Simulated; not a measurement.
# TaC (Fm-3m) under uniaxial strain along [110]

Aim: how do the optical modes of TaC (Fm-3m) shift and split under this strain?

Main program and level: unnamed code; DFT LDA, scalar-relativistic, plane waves, PAW; PAW set soft_1.

The database entry behind the starting cell differs from later determinations by our own check (0.1 to 0.3 % short, probably kX units), so it need not match the best structure at ambient conditions.

## 1. The starting structure

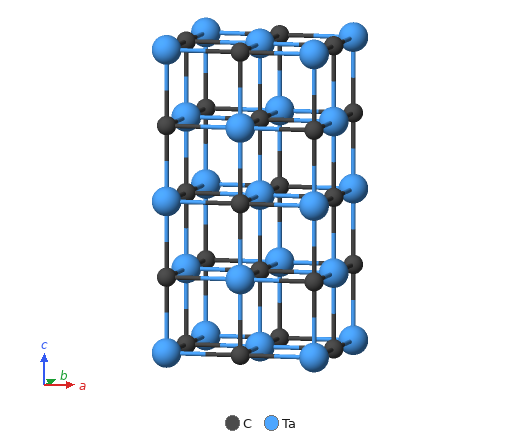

The cell as given, slightly off an axis (carbon dark grey, tantalum blue). 1×1×2 cells are drawn. This picture shows the conventional cell, with its axes. Some periodic images of atoms are drawn too.

As a file:

```cif
data_structure
_symmetry_space_group_name_H-M 'P 1'
_symmetry_Int_Tables_number 1
_cell_length_a 3.1438
_cell_length_b 3.1438
_cell_length_c 3.1438
_cell_angle_alpha 60.000
_cell_angle_beta 60.000
_cell_angle_gamma 60.000
_cell_volume 21.97
loop_
_atom_site_label
_atom_site_type_symbol
_atom_site_fract_x
_atom_site_fract_y
_atom_site_fract_z
_atom_site_occupancy
C1 C 0.50000 0.50000 0.50000 1
Ta2 Ta 0.00000 0.00000 0.00000 1
```

## 2. Relaxation

Harmonic phonons are second derivatives at a point where the forces vanish, and they are wanted at zero stress, so atoms and cell are relaxed first.

input.yaml

```yaml
crystal:
  lattice:
    - [0.0, 2.223, 2.223]
    - [2.223, 0.0, 2.223]
    - [2.223, 2.223, 0.0]
  atoms:
    - { symbol: C, position: [0.5, 0.5, 0.5] }
    - { symbol: Ta, position: [0.0, 0.0, 0.0] }
kpoints:
  mp_grid: { grid: [16, 16, 16] }
hamiltonian:
  xc: lda
  pseudopotentials: { kind: paw, paw: { folder: soft_1 }, xc_functional: pbe }
scf:
  occupations: { method: gaussian, width: 0.1 }
output:
  forces: true
  stress: true
  eigenvalues: true
  write_density: true
  write_potential: true
  elf: true
  volumetric_format: npy
relax:
  adjacent_minimum: "off"
  f_tol: 0.005
  max_steps: 80
  cell: { stress_tol: 0.05 }
```

Run with:

```
$ dft run input.yaml --threads 4 --pin off --max-ram 10240MiB --backend cpu --events-out ev --progress --plain --runs-dir out
```

Numbers of over 12 decimals in the logs are rounded to 6 here.

The log of the run:

```text
Engine: dft, aarch64-unknown-linux-gnu
Pseudopotentials: kind: paw
Pseudopotential: C, paw, valence charge 4, recommended cutoff 420 eV (normal), soft_1/C.paw
Pseudopotential: Ta, paw, valence charge 13, recommended cutoff 420 eV (normal), soft_1/Ta.paw
Functional definition: SPW92
  exchange = slater_x
  correlation = pw_c
Crystal: 2 atoms, lattice volume = 21.971 Å³
Basis set: ecut = 420 eV, 411 PW (Γ)
Bands: 13, of which v1, the nominal top of the filled ones, is band 9 counted from 1 (8 counted from 0)
Symmetry: 48 space group operations
Space group: Fm-3m (ITA 225), of the structure as read, at distance tolerance 2.8e-5 Å
k-points: 145 of 4096
Non-local potential: C, projectors of the file, l = 0: 2, l = 1: 2, l = 2: 1
Non-local potential: Ta, projectors of the file, l = 0: 3, l = 1: 2, l = 2: 2, l = 3: 1
PAW form: soft (Blöchl's): semilocal exchange-correlation on the pseudo side does not see the compensation charge
PAW frozen core: C, regenerated for the run's functional, and the local potential with it (the file was generated under x = pbe(κ = 0.804, μ = 0.219515), c = pbe(β = 0.066725))
PAW frozen core: Ta, regenerated for the run's functional, and the local potential with it (the file was generated under x = pbe(κ = 0.804, μ = 0.219515), c = pbe(β = 0.066725))
PAW one-centre angular grid: C, 110 points (default); XC on 64 Gauss nodes
PAW one-centre angular grid: Ta, 590 points (default); XC on 64 Gauss nodes
Initial density: superposition of atomic densities (chi_scale 0.1, normalization cell, long waves kept (reshape's long-wave potential 0.00 eV rms))
Initial wavefunctions: pseudopotential atomic-orbital guess
Functional: x = slater, c = lda
SCF iter   1: F=—  HF=-9928.614658 eV  |F-HF|=—  |Δ(HF+E_count)|=         —  Δρ=1.06e-1  dr2=3.48e0  ethr=3.10e-3  ⟨swp⟩=5.0  Hψ=9003  notcnv=0
preconditioner: auto → none  [metal: Δε(μ)=0.023 eV  Ē_g=11.019 eV  σ=0.100 eV  W_gap=0.13  n_scr=8 (ndim 8)  ℏωp=23.8 eV  f_vac=0.000  D(μ)=0.82/eV (n_scr^D=8)  sad-step TF]
SCF iter   2: F=—  HF=-9928.159799 eV  |F-HF|=—  |Δ(HF+E_count)|=   4.55e-1  Δρ=7.30e-2  dr2=1.67e0  ethr=3.10e-3  ⟨swp⟩=2.0  Hψ=3402  notcnv=0  defer=52
SCF iter   3: F=—  HF=-9927.723934 eV  |F-HF|=—  |Δ(HF+E_count)|=   4.36e-1  Δρ=4.95e-3  dr2=4.51e-3  ethr=3.10e-3  ⟨swp⟩=2.1  Hψ=3095  notcnv=0  defer=52
SCF iter   4: F=—  HF=-9927.724085 eV  |F-HF|=—  |Δ(HF+E_count)|=   1.51e-4  Δρ=7.45e-4  dr2=3.96e-5  ethr=2.65e-5  ⟨swp⟩=1.7  Hψ=3500  notcnv=0  defer=51
SCF iter   5: F=—  HF=-9927.724154 eV  |F-HF|=—  |Δ(HF+E_count)|=   6.98e-5  Δρ=1.13e-4  dr2=2.02e-6  ethr=2.33e-7  ⟨swp⟩=2.2  Hψ=3080  notcnv=0  defer=51
SCF iter   6: F=—  HF=-9927.724154 eV  |F-HF|=—  |Δ(HF+E_count)|=   8.31e-7  Δρ=4.88e-5  dr2=3.69e-7  ethr=1.19e-8  ⟨swp⟩=2.0  Hψ=3079  notcnv=0  defer=51
SCF iter   7: F=-9927.724153 eV  HF=-9927.724153 eV  |F-HF|=2.32e-8  |Δ(HF+E_count)|=   1.77e-7  Δρ=1.36e-5  dr2=2.92e-8  ethr=5.88e-10  ⟨swp⟩=9.6  Hψ=10999  notcnv=0
SCF 1 converged in 7 iterations: F = -9927.724153 eV  dr2 = 2.92e-8
  greatest PAW one-centre occupation: 0.999 electrons in one spin orbital (limit 2), on the Ta atom at site 1 (counted from 0), in its partial waves of l = 0
relax step   1: F+E_penalty+E_count = -9927.72415346 eV  Δ(F+E_penalty+E_count) = +0.000e0 eV  max|allowed force component| = 7.757e-30 eV/Å  Δτ_max = 0.0000 Å  P = -7.480 GPa  Ω = 21.971 Å³  (7 SCF iters, dr2 threshold 1.00e-7 eV, accepted)
Crystal: 2 atoms, lattice volume = 21.224 Å³
Initial density: handed on by an earlier stage of this run
Initial wavefunctions: those handed on with the density
iter 1 solved again at ethr=7.51e-5 eV; its pass at ethr=3.10e-3 eV (dr2=1.28e-2 eV) is discarded
SCF iter   1: F=—  HF=-9927.735720 eV  |F-HF|=—  |Δ(HF+E_count)|=         —  Δρ=7.02e-3  dr2=1.25e-2  ethr=7.51e-5  ⟨swp⟩=1.0  Hψ=11665  notcnv=0
preconditioner: auto → none  [metal: Δε(μ)=0.043 eV  Ē_g=10.647 eV  σ=0.100 eV  W_gap=0.24  n_scr=8 (ndim 8)  ℏωp=24.2 eV  f_vac=0.000  D(μ)=0.32/eV (n_scr^D=0)]
SCF iter   2: F=—  HF=-9927.732653 eV  |F-HF|=—  |Δ(HF+E_count)|=   3.07e-3  Δρ=2.24e-3  dr2=1.38e-3  ethr=7.38e-5  ⟨swp⟩=2.0  Hψ=2194  notcnv=0
SCF iter   3: F=—  HF=-9927.732281 eV  |F-HF|=—  |Δ(HF+E_count)|=   3.71e-4  Δρ=3.03e-4  dr2=1.53e-5  ethr=8.09e-6  ⟨swp⟩=2.0  Hψ=2237  notcnv=0
SCF iter   4: F=—  HF=-9927.732278 eV  |F-HF|=—  |Δ(HF+E_count)|=   3.61e-6  Δρ=3.67e-5  dr2=1.63e-7  ethr=9.00e-8  ⟨swp⟩=2.1  Hψ=2329  notcnv=0
iter 5 did not close the SCF: its close was put off for the readings that it lacked (scf_convergence_deferred on its scf_iter line)
SCF iter   5: F=-9927.732278 eV  HF=-9927.732278 eV  |F-HF|=2.95e-10  |Δ(HF+E_count)|=  6.71e-10  Δρ=3.41e-6  dr2=1.20e-9  ethr=9.59e-10  ⟨swp⟩=2.3  Hψ=2593  notcnv=0
SCF iter   6: F=-9927.732278 eV  HF=-9927.732278 eV  |F-HF|=3.82e-11  |Δ(HF+E_count)|=  1.96e-10  Δρ=4.22e-7  dr2=3.94e-11  ethr=7.06e-12  ⟨swp⟩=4.4  Hψ=8968  notcnv=0
SCF 2 converged in 6 iterations: F = -9927.732278 eV  dr2 = 3.94e-11
relax step   2: F+E_penalty+E_count = -9927.73227780 eV  Δ(F+E_penalty+E_count) = -8.124e-3 eV  max|allowed force component| = 3.221e-30 eV/Å  Δτ_max = 0.0000 Å  P = +4.789 GPa  Ω = 21.224 Å³  energy of the carried Pulay correction = +1.001e-3 eV  (6 SCF iters, dr2 threshold 2.00e-7 eV, accepted)
Crystal: 2 atoms, lattice volume = 21.509 Å³
iter 1 solved again at ethr=1.21e-5 eV; its pass at ethr=3.10e-3 eV (dr2=2.05e-3 eV) is discarded
SCF iter   1: F=—  HF=-9927.736510 eV  |F-HF|=—  |Δ(HF+E_count)|=         —  Δρ=2.77e-3  dr2=2.00e-3  ethr=1.21e-5  ⟨swp⟩=1.0  Hψ=10450  notcnv=0
preconditioner: auto → none  [metal: Δε(μ)=0.046 eV  Ē_g=10.485 eV  σ=0.100 eV  W_gap=0.25  n_scr=8 (ndim 8)  ℏωp=24.0 eV  f_vac=0.000  D(μ)=0.33/eV (n_scr^D=0)]
SCF iter   2: F=—  HF=-9927.736024 eV  |F-HF|=—  |Δ(HF+E_count)|=   4.87e-4  Δρ=8.90e-4  dr2=2.23e-4  ethr=1.18e-5  ⟨swp⟩=2.0  Hψ=2204  notcnv=0
SCF iter   3: F=—  HF=-9927.735964 eV  |F-HF|=—  |Δ(HF+E_count)|=   5.96e-5  Δρ=1.19e-4  dr2=2.33e-6  ethr=1.31e-6  ⟨swp⟩=2.0  Hψ=2249  notcnv=0
SCF iter   4: F=—  HF=-9927.735965 eV  |F-HF|=—  |Δ(HF+E_count)|=   8.80e-7  Δρ=1.51e-5  dr2=3.06e-8  ethr=1.37e-8  ⟨swp⟩=2.1  Hψ=2376  notcnv=0
iter 5 did not close the SCF: its close was put off for the readings that it lacked (scf_convergence_deferred on its scf_iter line)
SCF iter   5: F=-9927.735965 eV  HF=-9927.735965 eV  |F-HF|=2.36e-11  |Δ(HF+E_count)|=  5.55e-10  Δρ=1.35e-6  dr2=1.60e-10  ethr=1.80e-10  ⟨swp⟩=2.3  Hψ=2607  notcnv=0
SCF iter   6: F=-9927.735965 eV  HF=-9927.735965 eV  |F-HF|=3.64e-12  |Δ(HF+E_count)|=  5.82e-11  Δρ=1.39e-7  dr2=4.35e-12  ethr=1.00e-12  ⟨swp⟩=4.0  Hψ=8567  notcnv=0
SCF 3 converged in 6 iterations: F = -9927.735965 eV  dr2 = 4.35e-12
relax step   3: F+E_penalty+E_count = -9927.73596484 eV  Δ(F+E_penalty+E_count) = -3.687e-3 eV  max|allowed force component| = 2.564e-30 eV/Å  Δτ_max = 0.0000 Å  P = -0.160 GPa  Ω = 21.509 Å³  energy of the carried Pulay correction = +6.146e-4 eV  (6 SCF iters, dr2 threshold 2.00e-7 eV, accepted)
[...]
relax step   4: F+E_penalty+E_count = -9927.73598216 eV  Δ(F+E_penalty+E_count) = -1.733e-5 eV  max|allowed force component| = 2.564e-30 eV/Å  Δτ_max = 0.0000 Å  P = -0.003 GPa  Ω = 21.500 Å³  energy of the carried Pulay correction = +6.272e-4 eV  (6 SCF iters, accepted)
Initial wavefunctions: pseudopotential atomic-orbital guess (no wavefunctions were taken with the density)
iter 1 solved again at ethr=3.38e-8 eV; its pass at ethr=3.10e-3 eV (dr2=5.74e-6 eV) is discarded
SCF iter   1: F=—  HF=-9927.735421 eV  |F-HF|=—  |Δ(HF+E_count)|=         —  Δρ=6.44e-5  dr2=1.33e-7  ethr=3.38e-8  ⟨swp⟩=3.0  Hψ=14395  notcnv=0
preconditioner: auto → none  [metal: Δε(μ)=0.045 eV  Ē_g=10.499 eV  σ=0.100 eV  W_gap=0.25  n_scr=8 (ndim 8)  ℏωp=24.0 eV  f_vac=0.000  D(μ)=0.33/eV (n_scr^D=0)]
SCF iter   2: F=—  HF=-9927.735419 eV  |F-HF|=—  |Δ(HF+E_count)|=   2.27e-6  Δρ=3.14e-5  dr2=2.43e-8  ethr=7.83e-10  ⟨swp⟩=2.1  Hψ=2690  notcnv=0
SCF iter   3: F=—  HF=-9927.735419 eV  |F-HF|=—  |Δ(HF+E_count)|=   2.33e-8  Δρ=2.85e-6  dr2=1.99e-10  ethr=1.43e-10  ⟨swp⟩=2.0  Hψ=2952  notcnv=0
iter 4 did not close the SCF: its close was put off for the readings that it lacked (scf_convergence_deferred on its scf_iter line)
SCF iter   4: F=-9927.735419 eV  HF=-9927.735419 eV  |F-HF|=5.46e-12  |Δ(HF+E_count)|=  2.53e-10  Δρ=1.25e-7  dr2=1.01e-12  ethr=1.17e-12  ⟨swp⟩=1.5  Hψ=2196  notcnv=0
iter 5 did not close the SCF: its close was put off for the readings that it lacked (scf_convergence_deferred on its scf_iter line)
SCF iter   5: F=-9927.735419 eV  HF=-9927.735419 eV  |F-HF|=7.28e-12  |Δ(HF+E_count)|=  1.82e-12  Δρ=2.16e-8  dr2=3.52e-14  ethr=1.00e-12  ⟨swp⟩=1.0  Hψ=1885  notcnv=0
iter 6 did not close the SCF: its close was put off for the readings that it lacked (scf_convergence_deferred on its scf_iter line)
SCF iter   6: F=-9927.735419 eV  HF=-9927.735419 eV  |F-HF|=3.64e-12  |Δ(HF+E_count)|=  3.64e-12  Δρ=1.85e-9  dr2=5.83e-16  ethr=1.00e-12  ⟨swp⟩=1.0  Hψ=1885  notcnv=0
iter 7 did not close the SCF: its close was put off for the readings that it lacked (scf_convergence_deferred on its scf_iter line)
SCF iter   7: F=-9927.735419 eV  HF=-9927.735419 eV  |F-HF|=1.82e-12  |Δ(HF+E_count)|=  1.82e-12  Δρ=2.63e-10  dr2=9.88e-18  ethr=1.00e-12  ⟨swp⟩=1.0  Hψ=1885  notcnv=0
SCF iter   8: F=-9927.735419 eV  HF=-9927.735419 eV  |F-HF|=7.28e-12  |Δ(HF+E_count)|=    0.00e0  Δρ=3.86e-11  dr2=6.83e-20  ethr=1.00e-12  ⟨swp⟩=1.8  Hψ=4727  notcnv=0
SCF 5 converged in 8 iterations: F = -9927.735419 eV  dr2 = 6.83e-20
relax step   5: F+E_penalty+E_count = -9927.73541858 eV  Δ(F+E_penalty+E_count) = +5.636e-4 eV  max|allowed force component| = 3.681e-30 eV/Å  Δτ_max = 0.0000 Å  P = -0.038 GPa  Ω = 21.500 Å³  stress off target by 3.80e-2 GPa  SCF on the basis re-selected at this cell (its energy is not comparable with the rows above)  (8 SCF iters)
basis re-selected at this cell: Δ(F+E_penalty+E_count) = +5.636e-4 eV, ΔP = -0.035 GPa vs the last step (what re-selecting the basis moved, of the pressure what is left beyond the Pulay correction that the steps carried, after the strain that the cell walked since its last selection, with what the two solves' SCF thresholds leave and, on support functions, any second-order correction that the steps lacked; it is no m [...]
SCF converged after 8 iterations
Free energy (F): -9927.735419 eV
Harris-Foulkes:  -9927.735419 eV  (|F-HF|=7.28e-12)
Internal energy: -9927.733780 eV  (E = F + TS)
E sigma→0 (E₀):  -9927.734599 eV
Entropy (-TS):   -0.001639 eV (-0.819 meV/atom)
Fermi energy:    20.118850 eV
--- Per-component energies (eV) ---
  E_band       = -61.156701
  E_kinetic    = 482.742130
  E_local      = -535.250276  (includes V_loc(G=0)·N_el)
  E_nonlocal   = 18.793724
  E_hartree    = 191.595367
  E_xc         = -367.240457
  E_vxc        = -294.441614  (∫ρ·V_xc dr)
  E_paw        = -8150.312961  (= ΣΔE_a)
  E_vpaw       = -116.191521  (= ΣTr[D̂ρ^β])
  E_aug_tail   = 0.000121  (compensation charges beyond the density's cutoff)
  E_ewald      = -1568.383258
  E_core_change = 0.321830  (= ΣΔE_core)
  E_smearing   = -0.001639  (= −TS)
  E_closure    = -0.000000  (closes the sum)
  Σ components = -9927.735419   (vs F -9927.735419, Δ=0.00e0)
--- Forces (eV/Å), atoms counted from 1 ---
  atom   1  C      0.00000000    -0.00000000    -0.00000000
  atom   2  Ta    -0.00000000     0.00000000     0.00000000
  max |Σ_I F_I| component: 3.68e-30 eV/Å
--- Stress (GPa, compression-positive) ---
       -0.038027       0.000000      -0.000000
       -0.000000      -0.038027       0.000000
       -0.000000      -0.000000      -0.038027
  P = ⅓ Tr σ = -0.0380 GPa (-0.380 kbar)
--- Band table (eV; the first three rows and the last of 145) ---
  k-point 0: bands = [... 5 lower, 18.7500, 18.7500, 18.7500, 19.6812, 19.6812, 19.6812, 20.8319, 20.8319]
  k-point 1: bands = [... 5 lower, 18.1603, 18.5112, 18.5112, 19.2818, 19.2818, 20.0436, 21.6960, 21.6960]
  k-point 2: bands = [... 5 lower, 17.1332, 17.6359, 17.6359, 19.4418, 19.4418, 20.4758, 23.0784, 23.0784]
  k-point 144: bands = [... 5 lower, 14.7698, 15.1497, 15.1497, 21.8134, 21.8134, 24.4092, 25.3255, 26.9056]
--- Relaxed structure (4 steps of the walk, 4 accepted, 1 SCFs on fresh bases) ---
  F+E_penalty+E_count = -9927.73541858 eV   max|allowed force component| = 3.681e-30 eV/Å   (the final SCF, on the basis selected at the relaxed cell)
  cell:  # Å, volume = 21.5001 Å³
    - [0, 2.207005, 2.207005]
    - [2.207005, 0, 2.207005]
    - [2.207005, 2.207005, 0]
  atoms:
    - { symbol: C, position: [0.5, 0.5, 0.5] }
    - { symbol: Ta, position: [0, 0, 0] }
```

The job ended after 4.2 s (4 threads of Arm Neoverse V1, shared host; peak memory 0.4 GiB; 15 s of CPU time).

Relaxation path:

```tsv
step	energy less that of the first step (eV)	largest force component (eV/Å)	pressure (GPa)	volume (Å³)
1	0.0000	0.0000	-7.48	21.97
2	-0.0081	0.0000	4.79	21.22
3	-0.0118	0.0000	-0.16	21.51
4	-0.0118	0.0000	0.00	21.50
5*	-0.0113	0.0000	-0.04	21.50
```

Relaxation steps marked * repeat the geometry before them on a plane-wave basis chosen anew for their cell, so energy and pressure can jump there.

Forces are held to the 48 operations that the run works with; a distortion that breaks them can't arise in this run.

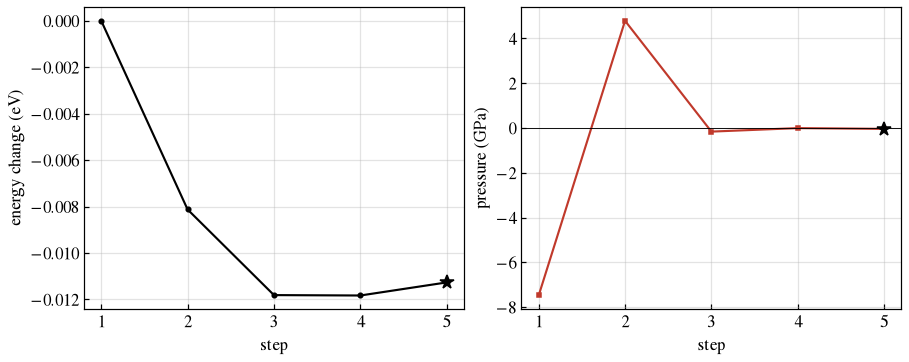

Energy and pressure along the relaxation. Stars mark steps on a basis chosen anew.

```tsv
conventional cell, symmetrised	before	after	change
a (Å)	4.446	4.414	-0.7 %
b (Å)	4.446	4.414	-0.7 %
c (Å)	4.446	4.414	-0.7 %
volume (Å³/atom)	10.99	10.75	-2.1 %
```

Final coordinates:

```cif
data_structure
_symmetry_space_group_name_H-M 'P 1'
_symmetry_Int_Tables_number 1
_cell_length_a 3.1212
_cell_length_b 3.1212
_cell_length_c 3.1212
_cell_angle_alpha 60.000
_cell_angle_beta 60.000
_cell_angle_gamma 60.000
_cell_volume 21.50
loop_
_atom_site_label
_atom_site_type_symbol
_atom_site_fract_x
_atom_site_fract_y
_atom_site_fract_z
_atom_site_occupancy
C1 C 0.50000 0.50000 0.50000 1
Ta2 Ta 0.00000 0.00000 0.00000 1
```

Numbers from this step:

```yaml
pressure: -0.03803 GPa
volume_per_atom: 10.75 Å³
gap_on_the_k_mesh: 0 eV
```

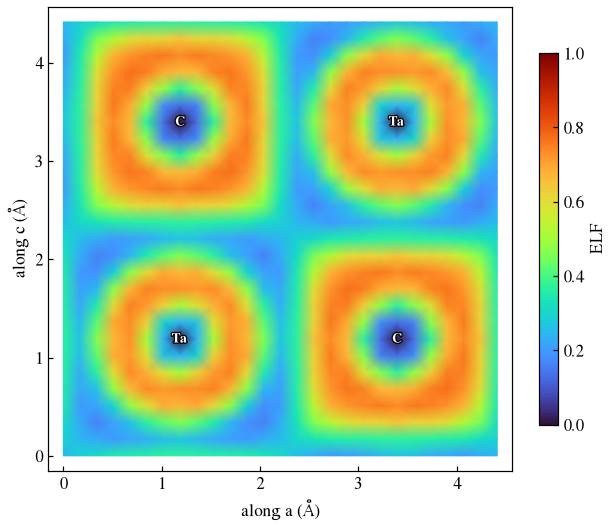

ELF in the ac plane of the conventional cell at fractional y = 0.000, with atoms of C and Ta within 0.2 Å of it. It is the smooth field of the valence electrons, not physical close to the nuclei. The map starts off the cell's origin, so that atoms lie inside it.

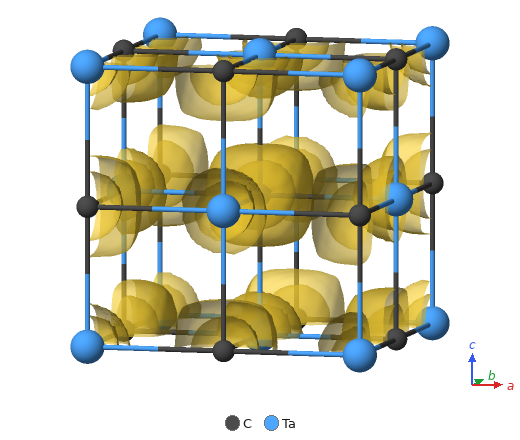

Surface of ELF = 0.69.

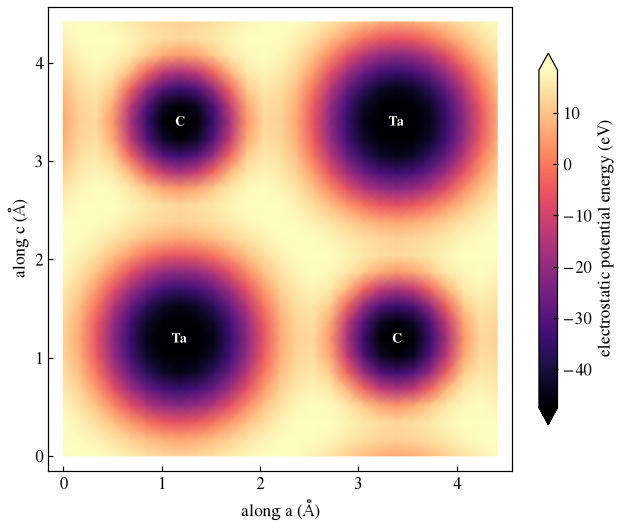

Electrostatic potential energy in the ac plane of the conventional cell at fractional y = 0.000, with atoms of C and Ta within 0.2 Å of it. With pseudopotentials it is smooth inside the atoms' cores, unlike the true potential. The map starts off the cell's origin, so that atoms lie inside it.

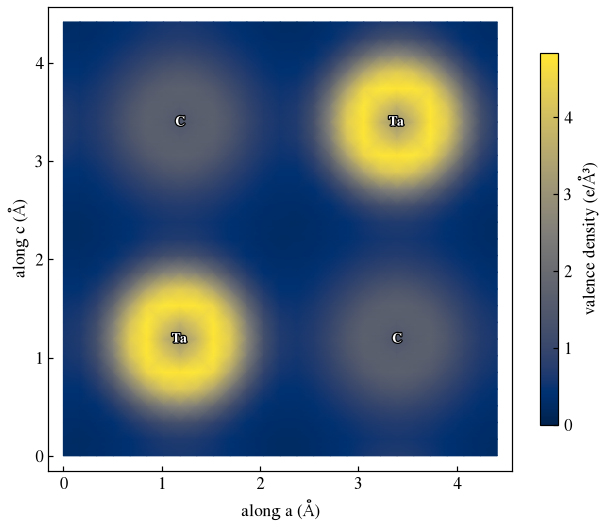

Valence density in the ac plane of the conventional cell at fractional y = 0.000, with atoms of C and Ta within 0.2 Å of it. It is the smooth field of the valence electrons, not physical close to the nuclei. The map starts off the cell's origin, so that atoms lie inside it.

In this step the volume went from 10.99 to 10.75 Å³/atom.

## 3. Tight relaxation

Phonons need small forces and stress, so the relaxation is finished with tight tolerances on 16×16×16 k points.

input.yaml, the sections that differ from step 2:

```yaml
crystal:
  lattice:
    - [0.0, 2.2070045031, 2.2070045031]
    - [2.2070045031, 0.0, 2.2070045031]
    - [2.2070045031, 2.2070045031, 0.0]
  atoms:
    - { symbol: C, position: [0.5, 0.5, 0.5] }
    - { symbol: Ta, position: [0.0, 0.0, 0.0] }
scf:
  occupations: { method: methfessel_paxton, width: 0.2 }
output:
  forces: true
  stress: true
  eigenvalues: true
relax:
  adjacent_minimum: "off"
  f_tol: 0.001
  max_steps: 60
  cell: { stress_tol: 0.01 }
# kpoints, hamiltonian: as in step 2
```

The log of the run:

```text
[...]
Crystal: 2 atoms, lattice volume = 21.500 Å³
Basis set: ecut = 420 eV, 411 PW (Γ)
Bands: 13, of which v1, the nominal top of the filled ones, is band 9 counted from 1 (8 counted from 0)
Symmetry: 48 space group operations
[...]
k-points: 145 of 4096
[...]
k-point 144: bands = [... 5 lower, 14.7728, 15.1528, 15.1528, 21.8173, 21.8173, 24.4136, 25.3304, 26.9110]
--- Relaxed structure (3 steps of the walk, 3 accepted, 1 SCFs on fresh bases) ---
[...]
cell:  # Å, volume = 21.4965 Å³
    - [0, 2.206884, 2.206884]
    - [2.206884, 0, 2.206884]
    - [2.206884, 2.206884, 0]
  atoms:
    - { symbol: C, position: [0.500000, 0.500000, 0.500000] }
    - { symbol: Ta, position: [0, 0, 0] }
[key lines of the parts left out:]
SCF converged after 3 iterations
Free energy (F): -9927.733795 eV
Fermi energy:    20.123755 eV
P = ⅓ Tr σ = 0.0001 GPa (0.001 kbar)
```

Run time: 2.9 s. Hardware: 4 threads; peak memory 0.37 GiB.

Little changed from the start: no atom moved by 0.005 Å and no cell edge by 0.1 %.

Numbers from this step:

| Quantity | Value |
| --- | --- |
| pressure | 1.17e-4 GPa |

The forces vanish by symmetry and the pressure is 0.000 GPa, within the tolerances set. The cell now holds 10.75 Å³/atom.

[end of part 1 of 2]

[Logs are printed without paths, hosts, clocks, repeated set-up lines and the standing remarks that a program may print on its own settings, such as how far it seeks lower states.]

[Hosts, paths, dates, database ids (printed as entryN), source tags and the programs' standing remarks are cut or masked in the printed files.]
